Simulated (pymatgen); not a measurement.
# X-ray and neutron powder patterns of SiO₂

SiO₂ (space group Ama2, No. 40), a = 8.277 Å, b = 8.809 Å and c = 4.962 Å (computed by DFT). The two patterns below are simulations from the same structure, for Co Kα radiation (1.7903 Å) and neutrons of 2.52 Å (without magnetic scattering). The axis d doesn’t depend on the wavelength, so lines of the same planes stand at the same place.

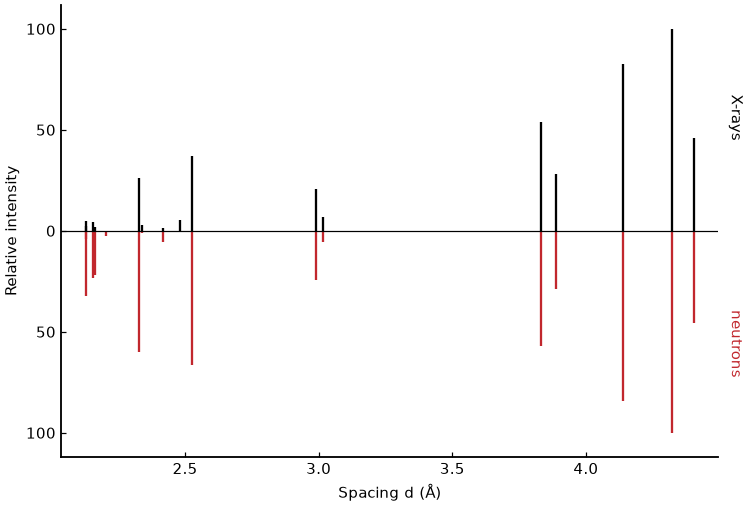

(011), at d = 4.323 Å, is the strongest line with both in the range shown. (311) goes from 26 % with X-rays to 60 % with neutrons. X-rays scatter from electrons, so Si with 14 of them outweighs O with 8, and the atoms' scattering falls off towards small d. Neutrons scatter from nuclei, without such a fall-off, and with scattering lengths that have nothing to do with the number of electrons: 4.1 fm for Si and 5.8 fm for O. Both patterns are scaled to their strongest line in the range shown; lines under about 0.5 % are missing. SiO₂ normally takes another structure (P3₁21).

Wall times of the underlying runs (pymatgen, SiO2), all on 1 thread of Arm Neoverse N1, shared host:

| run | wall time |
| --- | --- |
| X-ray powder pattern | 2.2 s |
| neutron powder pattern | 2.2 s |
